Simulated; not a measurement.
# MgSe: single points about a listed cell, part 2 of 2

Aim: see how energy, forces, stress and gap of MgSe answer to moves of single atoms, random distortions, further strains and shifts, swapped elements, distortions that keep the symmetry. Nothing is relaxed unless a step says so.

DFT PBE, scalar-relativistic, plane waves, PAW.

**6. A single atom displaced**

The COD entry's cell or inner coordinates are ideal or old and differ from later refinements, so a difference from it is no clean test against experiment.

What differs from the listed cell: atom 1 (Mg) moved by 0.04 Å.

Contents of input.yaml:

```yaml
crystal:
  lattice:
    - [0.0, 2.7255, 2.7255]
    - [2.7255, 0.0, 2.7255]
    - [2.7255, 2.7255, 0.0]
  atoms:
    - { symbol: Mg, position: [0.008255366, -0.008255366, 0.008255366] }
    - { symbol: Se, position: [0.5, 0.5, 0.5] }
basis:
  ecutwfc: 420
kpoints:
  mp_grid: { grid: [8, 8, 8] }
hamiltonian:
  xc: pbe
scf:
  occupations: { method: gaussian, width: 0.02 }
output:
  forces: true
  stress: true
  eigenvalues: true
```

Launch:

```console
$ dft run input.yaml --threads 1 --pin off --max-ram 1331MiB --backend cpu --events-out ev --progress --plain --runs-dir out
```

The log of the run (excerpt; [...] marks lines left out):

```text
Warning: RAYON_NUM_THREADS=1 ignored (pool sized by the plan → 1); use --threads N
[...]
Pseudopotentials: kind: paw
Pseudopotential: Mg, paw, valence charge 10, recommended cutoff 420 eV (normal), Mg.paw
Pseudopotential: Se, paw, valence charge 16, recommended cutoff 420 eV (normal), Se.paw
Functional definition: PBE
[...]
Crystal: 2 atoms, lattice volume = 40.492 Å³
Basis set: ecut = 420 eV, 749 PW (Γ), exchange–correlation on 54×54×54 points (8 copies of the dense FFT grid, shifted against one another)
Bands: 17, of which v1, the nominal top of the filled ones, is band 13 counted from 1 (12 counted from 0)
Symmetry: 8 space group operations
Space group: I4mm (ITA 107), of the structure as read, at distance tolerance 3.4e-5 Å
k-points: 59 of 512 (time reversal used)
[...]
SCF iter   1: F=—  HF=-7395.352898 eV  |F-HF|=—  |Δ(HF+E_count)|=         —  Δρ=7.20e-4  dr2=2.34e-4  ethr=1.77e-3  ⟨swp⟩=6.0  Hψ=4877  notcnv=0
[...]
SCF iter   6: F=-7395.352855 eV  HF=-7395.352855 eV  |F-HF|=3.32e-8  |Δ(HF+E_count)|=   1.64e-7  Δρ=7.58e-6  dr2=3.63e-8  ethr=3.85e-10  ⟨swp⟩=5.8  Hψ=4413  notcnv=0
[...]
SCF converged after 6 iterations
Free energy (F): -7395.352855 eV
[...]
E sigma→0 (E₀):  -7395.352855 eV
Fermi energy:    8.678014 eV
[...]
--- Forces (eV/Å), atoms counted from 1 ---
  atom   1  Mg     0.00000000    -0.11270500     0.00000000
  atom   2  Se     0.00000000     0.11267846     0.00000000
[...]
--- Stress (GPa, compression-positive) ---
        2.016082      -0.000000       0.000000
       -0.000000       2.217945       0.000000
        0.000000       0.000000       2.016082
  P = ⅓ Tr σ = 2.0834 GPa (20.834 kbar)
--- Band table (eV; the first three rows and the last of 59) ---
  k-point 0: bands = ["-67.5749", "-38.4356", "-38.4356", "-38.4294", "-38.4293", "-38.4293", "-34.3275", "-34.3275", "-34.3275", "-5.1812", "7.7617", "7.7652", "7.7652", "10.3726", "15.1883", "15.1883", "15.1918"]
[...]
```

Run time: 6.3 s. Hardware: 1 thread of an x86-64 CPU, shared host; peak memory 0.35 GiB.

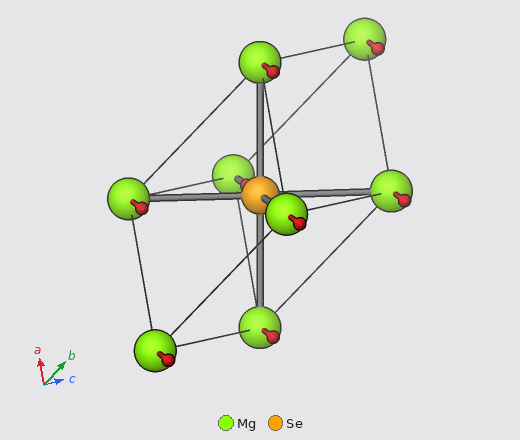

The distorted cell with the forces as red arrows; the longest stands for 0.11 eV/Å.

**7. A random distortion, cell strained**

What differs from the listed cell: strain xx, yy, zz, yz, xz, xy = -1.5, -3.7, -1.7, -0.8, +2.0, +0.2 %; atoms moved by 0.25 Å root mean square, at most 0.25 Å.

Contents of input.yaml:

```yaml
crystal:
  lattice:
    - [0.06007002, 2.60236191, 2.656899165]
    - [2.73999966, -0.01629849, 2.733267675]
    - [2.69104968, 2.62978044, 0.03265149]
  atoms:
    - { symbol: Mg, position: [-0.0415171528, -0.0113869015, 0.0772500459] }
    - { symbol: Se, position: [0.5415171528, 0.5113869015, 0.4227499541] }
basis:
  ecutwfc: 420
kpoints:
  mp_grid: { grid: [8, 8, 8] }
hamiltonian:
  xc: pbe
scf:
  occupations: { method: gaussian, width: 0.02 }
output:
  forces: true
  stress: true
  eigenvalues: true
  populations: true
```

Launch:

```console
$ dft run input.yaml --threads 1 --pin off --max-ram 1331MiB --backend cpu --events-out ev --progress --plain --runs-dir out
```

The log of the run (excerpt; [...] marks lines left out):

```text
Warning: RAYON_NUM_THREADS=1 ignored (pool sized by the plan → 1); use --threads N
[...]
[... 4 set-up lines as earlier in the session ...]
[...]
Crystal: 2 atoms, lattice volume = 37.738 Å³
Basis set: ecut = 420 eV, 737 PW (Γ), exchange–correlation on 50×54×54 points (8 copies of the dense FFT grid, shifted against one another)
Bands: 17, of which v1, the nominal top of the filled ones, is band 13 counted from 1 (12 counted from 0)
Symmetry: 1 space group operations
Space group: P1 (ITA 1), of the structure as read, at distance tolerance 3.4e-5 Å
k-points: 260 of 512 (time reversal used)
[...]
SCF converged after 6 iterations
Free energy (F): -7394.862630 eV
[...]
E sigma→0 (E₀):  -7394.862630 eV
Fermi energy:    9.762099 eV
[...]
--- Forces (eV/Å), atoms counted from 1 ---
  atom   1  Mg    -1.31880729    -0.66856175     0.78262024
  atom   2  Se     1.31876806     0.66853722    -0.78259804
[...]
--- Stress (GPa, compression-positive) ---
       18.279084      -2.017192       1.180069
       -2.017191      11.646723       2.031307
        1.180069       2.031307      13.286229
  P = ⅓ Tr σ = 14.4040 GPa (144.040 kbar)
--- Band table (eV; the first three rows and the last of 260) ---
  k-point 0: bands = ["-66.4102", "-37.5566", "-37.5495", "-37.5472", "-37.5332", "-37.5319", "-33.1832", "-33.1556", "-33.1513", "-4.7135", "8.2260", "8.5740", "8.9231", "11.7308", "15.6253", "16.2635", "16.5272"]
[...]
--- Löwdin populations: 2 sites ---
  site symbol       q [e]
     0     Mg      8.5512
     1     Se     17.3083
  spilling = 0.005405 (of n_electrons = 26.000000)
```

Wall time 30 s (1 thread of an x86-64 CPU, shared host); peak memory 0.46 GiB.

By site:

```tsv
atom	Löwdin electrons
Mg1	8.55
Se2	17.31
```

**8. A distortion of lower symmetry**

The change: strain xx, yy, zz, yz, xz, xy = +2.7, +2.7, +2.7, +6.0, +6.0, +6.0 %.

Contents of input.yaml:

```yaml
crystal:
  lattice:
    - [0.32706, 2.961773595, 2.961773595]
    - [2.961773595, 0.32706, 2.961773595]
    - [2.961773595, 2.961773595, 0.32706]
  atoms:
    - { symbol: Mg, position: [0.0, 0.0, 0.0] }
    - { symbol: Se, position: [0.5, 0.5, 0.5] }
basis:
  ecutwfc: 420
kpoints:
  mp_grid: { grid: [8, 8, 8] }
hamiltonian:
  xc: pbe
scf:
  occupations: { method: gaussian, width: 0.02 }
output:
  forces: true
  stress: true
  eigenvalues: true
```

Launch:

```console
$ dft run input.yaml --threads 1 --pin off --max-ram 1331MiB --backend cpu --events-out ev --progress --plain --runs-dir out
```

The log of the run (excerpt; [...] marks lines left out):

```text
Warning: RAYON_NUM_THREADS=1 ignored (pool sized by the plan → 1); use --threads N
[...]
[... 4 set-up lines as earlier in the session ...]
[...]
Crystal: 2 atoms, lattice volume = 43.390 Å³
Basis set: ecut = 420 eV, 847 PW (Γ), exchange–correlation on 60×60×60 points (8 copies of the dense FFT grid, shifted against one another)
Bands: 17, of which v1, the nominal top of the filled ones, is band 13 counted from 1 (12 counted from 0)
[... 1 set-up line as earlier in the session ...]
Space group: R-3m (ITA 166), of the structure as read, at distance tolerance 3.5e-5 Å
k-points: 65 of 512
[...]
SCF iter   1: F=—  HF=-7395.112302 eV  |F-HF|=—  |Δ(HF+E_count)|=         —  Δρ=7.34e-4  dr2=2.29e-4  ethr=1.77e-3  ⟨swp⟩=6.1  Hψ=5308  notcnv=0
[...]
SCF iter   7: F=-7395.112256 eV  HF=-7395.112256 eV  |F-HF|=5.46e-11  |Δ(HF+E_count)|=   5.12e-8  Δρ=3.57e-7  dr2=6.00e-11  ethr=3.85e-10  ⟨swp⟩=4.6  Hψ=3853  notcnv=0
[...]
SCF converged after 7 iterations
Free energy (F): -7395.112256 eV
[...]
E sigma→0 (E₀):  -7395.112256 eV
Fermi energy:    8.007343 eV
[...]
--- Forces (eV/Å), atoms counted from 1 ---
  atom   1  Mg     0.00000000     0.00000000     0.00000000
  atom   2  Se    -0.00000000    -0.00000000     0.00000000
[...]
--- Stress (GPa, compression-positive) ---
       -1.909406      -5.467706      -5.467706
       -5.467706      -1.909406      -5.467706
       -5.467706      -5.467706      -1.909406
  P = ⅓ Tr σ = -1.9094 GPa (-19.094 kbar)
--- Band table (eV; the first three rows and the last of 65) ---
  k-point 0: bands = ["-68.6369", "-39.1815", "-39.1669", "-39.1669", "-39.1117", "-39.1117", "-35.4004", "-35.4004", "-35.3661", "-5.6233", "5.8357", "7.5908", "7.5908", "8.4835", "13.5040", "15.3295", "15.3295"]
[...]
```

Wall time 5.1 s (1 thread of an x86-64 CPU, shared host); peak memory 0.36 GiB.

**9. A distortion that keeps the symmetry**

What differs from the listed cell: strain xx, yy, zz, yz, xz, xy = +3.3, +3.3, +3.3, +0.0, +0.0, +0.0 %.

input.yaml: that of step 8 with these lines changed.

```diff
@@ -2,5 +2,5 @@
   lattice:
-    - [0.32706, 2.961773595, 2.961773595]
-    - [2.961773595, 0.32706, 2.961773595]
-    - [2.961773595, 2.961773595, 0.32706]
+    - [0.0, 2.816613465, 2.816613465]
+    - [2.816613465, 0.0, 2.816613465]
+    - [2.816613465, 2.816613465, 0.0]
   atoms:
```

Launch:

```console
$ dft run input.yaml --threads 1 --pin off --max-ram 1331MiB --backend cpu --events-out ev --progress --plain --runs-dir out
```

The log of the run (excerpt; [...] marks lines left out):

```text
Warning: RAYON_NUM_THREADS=1 ignored (pool sized by the plan → 1); use --threads N
[...]
[... 4 set-up lines as earlier in the session ...]
[...]
Crystal: 2 atoms, lattice volume = 44.690 Å³
Basis set: ecut = 420 eV, 893 PW (Γ), exchange–correlation on 54×54×54 points (8 copies of the dense FFT grid, shifted against one another)
Bands: 17, of which v1, the nominal top of the filled ones, is band 13 counted from 1 (12 counted from 0)
[... 1 set-up line as earlier in the session ...]
Space group: Fm-3m (ITA 225), of the structure as read, at distance tolerance 3.5e-5 Å
k-points: 29 of 512
[...]
SCF iter   1: F=—  HF=-7395.329529 eV  |F-HF|=—  |Δ(HF+E_count)|=         —  Δρ=8.55e-4  dr2=4.46e-4  ethr=1.77e-3  ⟨swp⟩=6.1  Hψ=2384  notcnv=0
[...]
SCF iter   6: F=-7395.329222 eV  HF=-7395.329222 eV  |F-HF|=6.42e-10  |Δ(HF+E_count)|=   1.07e-7  Δρ=1.76e-6  dr2=2.28e-9  ethr=3.37e-10  ⟨swp⟩=2.4  Hψ=1631  notcnv=0
[...]
SCF converged after 6 iterations
Free energy (F): -7395.329222 eV
[...]
E sigma→0 (E₀):  -7395.329222 eV
Fermi energy:    7.379212 eV
[...]
--- Forces (eV/Å), atoms counted from 1 ---
  atom   1  Mg    -0.00000000     0.00000000    -0.00000000
  atom   2  Se     0.00000000    -0.00000000     0.00000000
[...]
--- Stress (GPa, compression-positive) ---
       -3.550026       0.000000      -0.000000
       -0.000000      -3.550026      -0.000000
       -0.000000       0.000000      -3.550026
  P = ⅓ Tr σ = -3.5500 GPa (-35.500 kbar)
--- Band table (eV; the first three rows and the last of 29) ---
  k-point 0: bands = ["-68.9733", "-39.5612", "-39.5612", "-39.5565", "-39.5565", "-39.5565", "-35.7256", "-35.7256", "-35.7256", "-5.8874", "6.5510", "6.5510", "6.5510", "8.5418", "13.9907", "13.9907", "13.9907"]
[...]
```

Run time: 2.9 s. Hardware: 1 thread of an x86-64 CPU, shared host; peak memory 0.32 GiB.

**10. Results**

The summary covers parts 1 to 2.

```
step                                         case  energy (meV/atom)  pressure (GPa)  largest force (eV/Å)  gap on the mesh (eV)
   2              a change within the space group               +0.0             2.8                  0.00                  1.84
   4  one element swapped, cell strained: Mg → Ca                n/a             8.2                  0.00                  1.73
   5                   a change within a subgroup               +7.8             1.4                  0.00                  1.41
   6                      a single atom displaced               -1.8             2.1                  0.11                  1.83
   7           a random distortion, cell strained             +243.3            14.4                  1.67                  1.68
   8               a distortion of lower symmetry             +118.5            -1.9                  0.00                  0.83
   9         a distortion that keeps the symmetry              +10.0            -3.6                  0.00                  1.66
```

Energies are counted from step 2, with the smearing taken to zero. Other atoms or functionals have another zero of energy (n/a). 

Among the distorted cells of the listed formula and level the largest force, 1.67 eV/Å, comes in step 7, shared by 2 atoms. Among the distorted cells of the listed formula and level the gap runs from 0.83 eV to 1.84 eV.

These are semilocal Kohn-Sham gaps, which aren't the measured quantity. Such gaps usually fall short of the measured ones.
